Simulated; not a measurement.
# Single-point calculation of Co

- system: Co (6 atoms in the cell)
- method: DFT, PBE, dispersion d4, plane waves, PAW, spin-polarised (unnamed code)

The structure derives from a Materials Project entry. Figures and captions count atoms from 1; the log counts them from 0 in places.

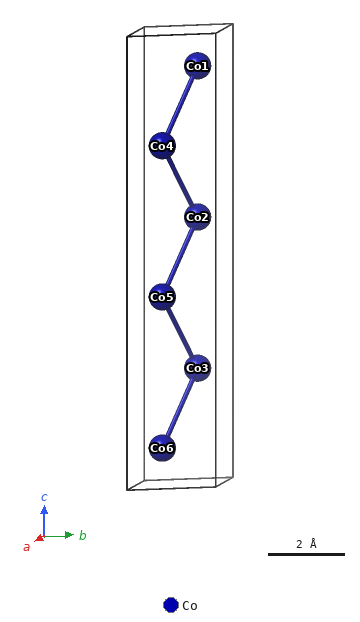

*The structure (ball-and-stick view of the reduced cell, seen slightly off an axis; atoms are numbered from 1 in the order of the input).*

Near neighbours in the crystal (not all of them lie inside the picture): Co has 12 Co at 2.48 to 2.49 Å.

Input file:
```yaml
crystal:
  lattice:
    - [-1.246072469, -2.1582608262, 0.0]
    - [1.246072469, -2.1582608262, 0.0]
    - [0.0, 0.0, 12.1012332078]
  atoms:
    - { symbol: Co, position: [0.3333333333, 0.3333333333, 0.083332683], spin: 1.84 }
    - { symbol: Co, position: [0.3333333333, 0.3333333333, 0.4166660163], spin: 1.84 }
    - { symbol: Co, position: [0.3333333333, 0.3333333333, 0.7499993496], spin: 1.84 }
    - { symbol: Co, position: [0.6666666667, 0.6666666667, 0.2500006504], spin: 1.84 }
    - { symbol: Co, position: [0.6666666667, 0.6666666667, 0.5833339837], spin: 1.84 }
    - { symbol: Co, position: [0.6666666667, 0.6666666667, 0.916667317], spin: 1.84 }
kpoints:
  mp_grid: { grid: [27, 27, 5] }
hamiltonian:
  xc: pbe
  dispersion: d4
  pseudopotentials: { kind: paw, source: jth }
scf:
  occupations: { method: gaussian, width: 0.15 }
output:
  forces: true
  eigenvalues: true
  stress: true
magnetization:
  spin_polarized: true
```

Run on 2 threads of AMD EPYC (Zen 5), 64 GiB of memory available, shared host.

Run as:
```bash
dft run input.yaml --threads 2 --pin off --max-ram 5120MiB --backend cpu --events-out ev --progress --plain --runs-dir out
```

What the program printed:
```
Warning: the atoms were moved onto the symmetric positions of the space group found under crystal.symmetry.tolerance 1.0e-5 (fractional; no operation is sought that the atoms, as they stand in a round, miss by more than twice it, and no atom is moved by as much as it), and the run uses the moved positions. Before a round's move an operation carried an atom to 1.57e-5 Å from where it should land, the largest such distance. Atom 2 (counting from 0) moved farthest, by 7.87e-6 Å; the longest move in fractions of the cell, of whichever atom, is 0.06 of the tolerance, in 1 round. To run the atoms as typed, lower crystal.symmetry.tolerance until the operations that they miss are no longer found, or set crystal.symmetry.detect: false (a key that needs symmetry detection or time reversal refuses this as the deck is read). The positions used, in the order of the run's atom list: position: [0.3333333333333333, 0.3333333333333333, 0.08333333333333336]; position: [0.3333333333333333, 0.3333333333333333, 0.4166666666666667]; position: [0.3333333333333333, 0.3333333333333333, 0.75]; position: [0.6666666666666666, 0.6666666666666666, 0.25]; position: [0.6666666666666666, 0.6666666666666666, 0.5833333333333334]; position: [0.6666666666666666, 0.6666666666666666, 0.9166666666666666]; The lattice was moved too: crystal.lattice keeps the space group found at crystal.symmetry.tolerance 1.0e-5 only nearly: the operation that it misses by the most changes a squared length by the fraction 1.67e-11. The run uses the lattice that is a stretch of the typed one, with no rotation, onto the one that keeps every operation to a double's rounding (on a very oblique basis the stretch itself rounds by more); the deck's lattice vector that moved farthest moved by 1.20e-11 Å. To run the lattice as typed, set crystal.symmetry.detect: false, as for the atoms. crystal.lattice made exact, in Å and degrees: [[-1.246072468993997, -2.1582608262103973, 0.0], [1.246072468993997, -2.1582608262103973, 0.0], [0.0, 0.0, 12.1012332078]]. Pasted over the deck's crystal.lattice, beside positions in fractional coordinates, it runs the same cell (given as lengths and angles, that cell in the form's own orientation, a rigid turn of the misfit's size from the one run here, for which a checkpoint.post_process_only pass over this run's state can be refused: where this run relaxes nothing, give such a pass this deck's own crystal.lattice, as typed; behind a relaxation, as crystal.lattice, the state's own cell, identity.cell in its checkpoint.json), and a matrix so pasted ends this notice, except on a very skew basis of the lattice, where the rounding of the pasted numbers themselves can read as a misfit: the cell is then moved again, and that move is told again. The lattice as run is in this notice's lattice.as_run_ang field (Run.prep()["deck_notices"] in Python, the deck_notice line of an events file, deck_notices of dft run --dry-run=json, or deck_notices in record.json in the deck's checkpoint.write directory).
Warning: [file] the checks of this Co dataset prove no rule for summing its radial tables, as where they were carried onto another mesh than they were made on, and Gregory's rule is taken, under which a leading mesh point left out moves its sums only by what lay on the interval it spanned. That does not make them correct, and they differ from Quantum ESPRESSO's on this file; a re-export a fraction of a mesh step off can move them. hamiltonian.pseudopotentials.radial_quadrature: simpson_from_first_knot sums it by `pw.x`'s rule; on a PAW file no value gives `pw.x`'s numbers. What more to know: hamiltonian.pseudopotentials.radial_quadrature, in the input reference
Engine: dft, x86_64-unknown-linux-gnu
Pseudopotentials: kind: paw
Pseudopotential: Co, paw, valence charge 17, recommended cutoff 1320 eV (normal), Co.paw
Functional definition: PBE
  parameter kappa = 0.804
  parameter beta = 0.06672455060314922
  exchange = pbe_x(kappa = kappa, mu = beta*pi^2/3)
  correlation = pbe_c(beta = beta)
Crystal: 6 atoms, lattice volume = 65.089 Å³
Basis set: ecut = 1320 eV, 7145 PW (Γ), exchange–correlation on 60×60×288 points (8 copies of the dense FFT grid, shifted against one another)
Bands: 68, of which v1, the nominal top of the filled ones, is band 51 counted from 1 (50 counted from 0)
Symmetry: 72 space group operations
Space group: P63/mmc (ITA 194), of the structure as read, at distance tolerance 4.0e-5 Å
Magnetic group: BNS 194.263 (UNI 1493), of the structure as read, at distance tolerance 4.0e-5 Å
k-points: 225 of 3645
Non-local potential: Co, projectors of the file, l = 0: 2, l = 1: 2, l = 2: 2
PAW form: soft (Blöchl's): semilocal exchange-correlation on the pseudo side does not see the compensation charge
PAW one-centre angular grid: Co, 590 points (default); XC on 64 Gauss nodes
Initial density: superposition of atomic densities (chi_scale 0.1, normalization cell)
Starting moments: Σ|m| = 11.04 μB on 6 of 6 sites
Initial wavefunctions: pseudopotential atomic-orbital guess
Functional: x = pbe(κ = 0.804, μ = 0.2195149727645171), c = pbe(β = 0.06672455060314922)
SCF iter   1: F=—  HF=-30758.398390 eV  |F-HF|=—  |Δ(HF+E_count)|=         —  Δρ=1.10e-1 (↑8.74e-2 ↓1.10e-1)  dr2=1.85e1  dr2_m=1.75e-1  M=9.407 μB ∫|m|=9.581 μB  β_m=0.30  ethr=3.10e-3  ⟨swp⟩=10.7  Hψ=170479  notcnv=0  defer=372
Mixer restart at iter 1: flushing history
preconditioner: auto → Kerker (q_TF=auto, 2.940 Å⁻¹)  [metal: Δε(μ)=0.001 eV  Ē_g=9.068 eV  σ=0.150 eV  W_gap=0.00  n_scr=16 (ndim 8)  ℏωp=33.8 eV  f_vac=0.000  D(μ)=5.37/eV (n_scr^D=68)]
spin=Collinear: Kerker preconditioning applied to the charge; magnetization (m = ρ↑ − ρ↓) channel mixes plain (no charge-response kernel on spin).
SCF iter   2: F=—  HF=-30756.290762 eV  |F-HF|=—  |Δ(HF+E_count)|=    2.11e0  Δρ=6.01e-2 (↑2.62e-2 ↓6.01e-2)  dr2=3.70e0  dr2_m=2.76e-1  M=9.655 μB ∫|m|=9.989 μB  β_m=0.39  ethr=3.10e-3  ⟨swp⟩=2.9  Hψ=59872  notcnv=0  defer=3076
SCF iter   3: F=—  HF=-30756.274964 eV  |F-HF|=—  |Δ(HF+E_count)|=   1.58e-2  Δρ=3.10e-2 (↑1.59e-2 ↓3.10e-2)  dr2=6.91e-1  dr2_m=1.65e-1  M=9.704 μB ∫|m|=10.294 μB  β_m=0.67  ethr=3.10e-3  ⟨swp⟩=2.0  Hψ=44610  notcnv=0  defer=3068
SCF iter   4: F=—  HF=-30756.099142 eV  |F-HF|=—  |Δ(HF+E_count)|=   1.76e-1  Δρ=5.40e-3 (↑5.40e-3 ↓3.77e-3)  dr2=2.77e-2  dr2_m=8.19e-4  M=9.667 μB ∫|m|=10.681 μB  β_m=0.84  ethr=6.77e-4  ⟨swp⟩=2.0  Hψ=42280  notcnv=0  defer=3070
SCF iter   5: F=—  HF=-30756.133179 eV  |F-HF|=—  |Δ(HF+E_count)|=   3.40e-2  Δρ=1.68e-3 (↑1.68e-3 ↓1.48e-3)  dr2=3.61e-3  dr2_m=1.19e-5  M=9.647 μB ∫|m|=10.646 μB  β_m=0.92  ethr=2.71e-5  ⟨swp⟩=2.1  Hψ=48594  notcnv=0  defer=3070
SCF iter   6: F=—  HF=-30756.135248 eV  |F-HF|=—  |Δ(HF+E_count)|=   2.07e-3  Δρ=2.31e-4 (↑1.72e-4 ↓2.31e-4)  dr2=1.84e-5  dr2_m=1.85e-5  M=9.640 μB ∫|m|=10.638 μB  β_m=0.96  ethr=3.54e-6  ⟨swp⟩=2.9  Hψ=55398  notcnv=0  defer=3081
SCF iter   7: F=—  HF=-30756.135259 eV  |F-HF|=—  |Δ(HF+E_count)|=   1.07e-5  Δρ=6.71e-5 (↑2.38e-5 ↓6.71e-5)  dr2=1.81e-6  dr2_m=9.01e-7  M=9.640 μB ∫|m|=10.642 μB  β_m=0.98  ethr=1.80e-8  ⟨swp⟩=2.0  Hψ=43551  notcnv=0  defer=3080
SCF iter   8: F=—  HF=-30756.135263 eV  |F-HF|=—  |Δ(HF+E_count)|=   4.12e-6  Δρ=7.18e-6 (↑7.18e-6 ↓6.26e-6)  dr2=7.82e-8  dr2_m=1.81e-9  M=9.640 μB ∫|m|=10.643 μB  β_m=0.99  ethr=1.77e-9  ⟨swp⟩=2.4  Hψ=47003  notcnv=0  defer=3080
SCF iter   9: F=-30756.135263 eV  HF=-30756.135263 eV  |F-HF|=2.92e-9  |Δ(HF+E_count)|=   5.56e-9  Δρ=3.07e-6 (↑1.01e-6 ↓3.07e-6)  dr2=3.03e-9  dr2_m=1.98e-9  M=9.640 μB ∫|m|=10.643 μB  ethr=7.66e-11  ⟨swp⟩=9.7  Hψ=138328  notcnv=0
SCF 1 converged in 9 iterations: F = -30756.135263 eV  dr2 = 3.03e-9
  greatest PAW one-centre occupation: 0.999 electrons in one spin orbital (limit 2), on the Co atom at site 5 (counted from 0), in its partial waves of l = 0
SCF converged after 9 iterations
Magnetization: 9.6401 μB (55.8201 up, 46.1799 down)
Absolute magnetization: 10.6430 μB (∫|ρ↑−ρ↓|, with the PAW one-centre terms)
Spin contamination: 0.1697 ħ² per cell (⟨S²⟩ above its minimum at these occupations)
Per-site moments (μB) at R_I (Å): [(1.6833402080240594, 1.0219711939470333), (1.6833402080240591, 1.0219711939470333), (1.6833402080240596, 1.021971193947033), (1.6833402080240594, 1.0219711939470333), (1.6833402080240596, 1.021971193947033), (1.6833402080240587, 1.0219711939470333)]
Free energy (F): -30756.135263 eV
Harris-Foulkes:  -30756.135263 eV  (|F-HF|=2.92e-9)
Internal energy: -30756.076822 eV  (E = F + TS)
E sigma→0 (E₀):  -30756.106043 eV
Entropy (-TS):   -0.058441 eV (-9.740 meV/atom)
Fermi energy:    19.799611 eV
--- Per-component energies (eV) ---
  E_band       = -1351.358503
  E_kinetic    = 1921.684850
  E_local      = -18813.541085  (includes V_loc(G=0)·N_el)
  E_nonlocal   = 5230.177804
  E_hartree    = 5620.077285
  E_xc         = -514.300878
  E_vxc        = -670.038506  (∫ρ·V_xc dr)
  E_paw        = -7909.585905  (= ΣΔE_a)
  E_vpaw       = -259.788455  (= ΣTr[D̂ρ^β])
  E_aug_tail   = -0.000070  (compensation charges beyond the density's cutoff)
  E_ewald      = -16288.019385
  E_disp       = -2.569439  (pairwise vdW)
  E_smearing   = -0.058441  (= −TS)
  E_closure    = -0.000000  (closes the sum)
  Σ components = -30756.135263   (vs F -30756.135263, Δ=0.00e0)
--- Forces (eV/Å), atoms counted from 1 ---
  atom   1  Co     0.00000000     0.00000000     0.00000000
  atom   2  Co    -0.00000000     0.00000000     0.00000000
  atom   3  Co     0.00000000     0.00000000     0.00000000
  atom   4  Co    -0.00000000    -0.00000000    -0.00000000
  atom   5  Co    -0.00000000    -0.00000000    -0.00000000
  atom   6  Co    -0.00000000    -0.00000000    -0.00000000
  max |Σ_I F_I| component: 2.31e-17 eV/Å
--- Stress (GPa, compression-positive) ---
       -5.389802      -0.000000       0.000000
       -0.000000      -5.389802      -0.000000
        0.000000      -0.000000      -5.579062
  P = ⅓ Tr σ = -5.4529 GPa (-54.529 kbar)
--- Band table (eV; the first three rows and the last of 450) ---
  k-point 0 ↑: bands = ["-76.2841", "-76.2700", "-76.2700", "-76.2418", "-76.2418", "-76.2277", "-39.6790", "-39.5981", "-39.5981", "-39.4344", "-39.4344", "-39.3980", "-39.3980", "-39.3862", "-39.3862", "-39.3862", "-39.3862", "-39.3625", "-39.3625", "-39.3625", "-39.3625", "-39.3517", "-39.3506", "-39.3506", "10.7810", "11.8625", "11.8625", "14.1067", "14.1067", "14.6222", "16.9428", "16.9428", "17.0835", "17.0835", "17.0835", "17.0835", "17.1783", "17.2033", "17.2033", "17.2805", "17.2805", "17.2805", "17.2805", "17.3205", "17.3205", "17.5172", "17.5172", "17.8667", "17.8667", "18.3528", "18.3528", "18.3528", "18.3528", "18.8681", "18.8681", "18.8681", "18.8681", "18.9729", "18.9729", "19.6272", "26.0917", "30.8550", "30.8550", "38.7224", "38.7224", "41.6024", "41.9226", "41.9226"]
  k-point 1 ↑: bands = ["-76.2835", "-76.2748", "-76.2647", "-76.2472", "-76.2371", "-76.2283", "-39.6754", "-39.6255", "-39.5670", "-39.4659", "-39.4065", "-39.3975", "-39.3975", "-39.3902", "-39.3902", "-39.3817", "-39.3817", "-39.3670", "-39.3670", "-39.3584", "-39.3584", "-39.3554", "-39.3511", "-39.3511", "10.8261", "11.4851", "12.3018", "13.7348", "14.3607", "14.6134", "16.8843", "17.0122", "17.0316", "17.0906", "17.0906", "17.0946", "17.0946", "17.1664", "17.1896", "17.1896", "17.2150", "17.2150", "17.3493", "17.3493", "17.5046", "17.5046", "17.7739", "17.8966", "17.8966", "18.2183", "18.2183", "18.4841", "18.4841", "18.8001", "18.8001", "18.9161", "18.9161", "18.9709", "18.9709", "19.4349", "26.3720", "29.4585", "32.3428", "37.1122", "40.2443", "41.5884", "41.9436", "42.0247"]
  k-point 2 ↑: bands = ["-76.2817", "-76.2787", "-76.2589", "-76.2530", "-76.2331", "-76.2301", "-39.6650", "-39.6481", "-39.5336", "-39.4994", "-39.3960", "-39.3960", "-39.3935", "-39.3935", "-39.3834", "-39.3768", "-39.3768", "-39.3718", "-39.3718", "-39.3661", "-39.3551", "-39.3551", "-39.3526", "-39.3526", "10.9606", "11.1819", "12.7834", "13.2763", "14.5074", "14.5812", "16.8572", "16.8921", "17.0784", "17.1162", "17.1162", "17.1213", "17.1213", "17.1319", "17.1569", "17.1569", "17.1587", "17.1587", "17.4145", "17.4145", "17.4686", "17.4686", "17.9768", "17.9768", "18.0893", "18.0893", "18.3494", "18.6055", "18.6055", "18.7121", "18.7121", "18.9466", "18.9466", "18.9509", "18.9633", "18.9633", "27.1251", "28.1928", "33.8958", "35.4929", "41.2869", "41.5328", "42.2073", "42.4208"]
  k-point 224 ↓: bands = ["-74.1486", "-74.1486", "-74.1486", "-74.1486", "-74.1486", "-74.1486", "-37.6099", "-37.6099", "-37.5863", "-37.5807", "-37.5725", "-37.5725", "-37.5576", "-37.5576", "-37.5432", "-37.5320", "-37.4944", "-37.4888", "-37.4463", "-37.4463", "-37.4313", "-37.4313", "-37.3935", "-37.3935", "16.8362", "16.8932", "16.9547", "16.9547", "17.0093", "17.0093", "17.1326", "17.1554", "17.1666", "17.2000", "17.2550", "17.2550", "18.0445", "18.0445", "18.3067", "18.3067", "18.3689", "18.3689", "19.4557", "19.4689", "19.5698", "19.6917", "20.5088", "20.7036", "20.7548", "20.7548", "20.7885", "20.7885", "20.8974", "20.8974", "25.3049", "25.6142", "25.8453", "25.8453", "25.8889", "25.8889", "26.0918", "26.0918", "27.5036", "28.0851", "29.9619", "29.9619", "30.7629", "31.4835"]
```

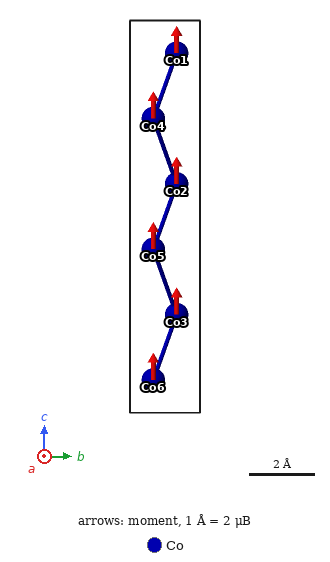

*Magnetic moments of the sites as red arrows (ball-and-stick view of the reduced cell, along the a axis; atoms are numbered from 1 in the order of the input); small moments hardly show. The run is collinear, so the axis drawn is arbitrary.*

Site moments: all 6 Co atoms (1.68 μB). They are counted near the atoms and needn't add up to the moment of the cell.

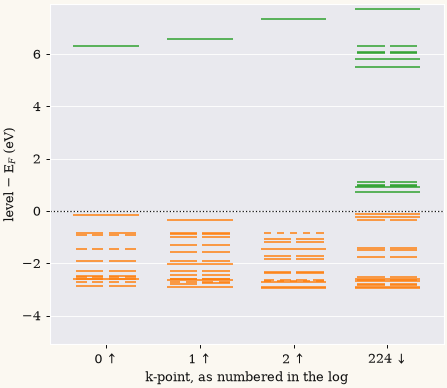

*Kohn–Sham levels near the Fermi level (dotted) at the few k-points that the log prints; levels within 0.02 eV of each other stand side by side.*

The system is metallic on the full mesh.

Key numbers:

- outcome: converged
- space group (tolerance 0.01 Å): P6₃/mmc (194)
- electrons treated: 102
- free energy: −30756.1353 eV
- Fermi energy: 19.800 eV
- gap on the k-point mesh: none (metallic)
- net moment of the cell: 9.64 μB
- integrated absolute moment: 10.64 μB
- pressure: −5.45 GPa
- largest force (length of the vector): under 0.001 eV/Å
- wall time: 88 s (CPU time 2.8 min)
- peak memory: 4.3 GiB

Remarks:

Settings chosen away from the usual ones: hamiltonian.dispersion set to d4; hamiltonian.pseudopotentials set to {"kind": "paw", "source": "jth"}; basis.ecutwfc removed. Notes on the run: the structure was made exactly symmetric. The cell is under a tension of 5.5 GPa at this level, so it is not at its equilibrium volume.
